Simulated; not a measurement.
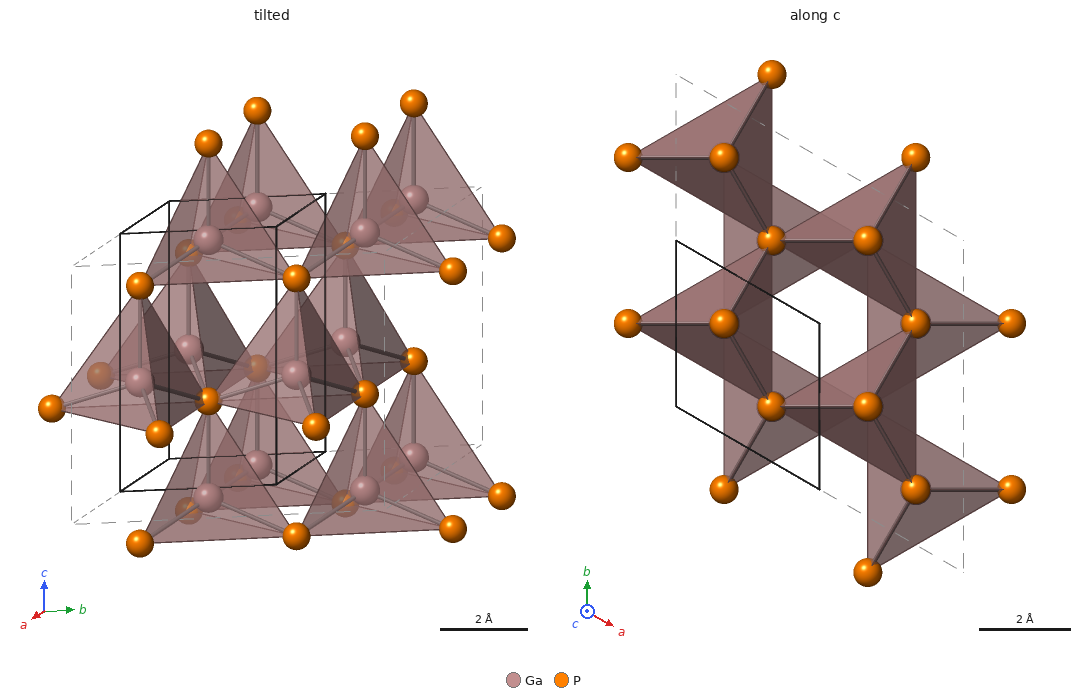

A polyhedral rendering, viewed slightly off an axis and along the c axis. The solid frame is a single conventional unit cell within a 2×2×1 block. Some neighbours outside the box are added.

GaP, space group P6_3mc (No. 186), a = 3.69 Å, b = 3.69 Å, c = 6.08 Å, α = 90.00°, β = 90.00°, γ = 120.00°.

Calculation details: DFT LDA, scalar-relativistic, plane waves, PAW; plane waves up to 420 eV, a 12×12×4 k-point grid, Gaussian smearing of 0.05 eV, no spin polarisation.

Question: Is the electronic structure metallic or gapped?

Answer: A semiconductor at this level, with a gap of 1.18 eV on the k-mesh (the true edges may lie between mesh points, so the gap can be somewhat smaller).

Question: Would the cell expand or shrink if it could?

Answer: The computed pressure is 9.8 GPa (compressed: it would expand).

The model was built from a structure listed in the Materials Project. The cell was then strained or its atoms displaced on purpose. It was run through an electronic-structure code as a DFT input.

At this level of theory the cell isn't at rest (compressed, at 10 GPa), so its distances can differ from those at equilibrium, the more so the softer the solid.

Run time: the LDA single point behind this (4 atoms in its input) took 20 s of wall time on one thread of Intel Xeon at 2.5 GHz (Skylake/Cascade Lake), with a peak memory of 0.36 GiB. Command: `dft run input.yaml --threads 1 --pin off --max-ram 2560MiB --backend cpu --events-out ev --progress --plain --runs-dir out`. The host was shared, and the program was a development build.
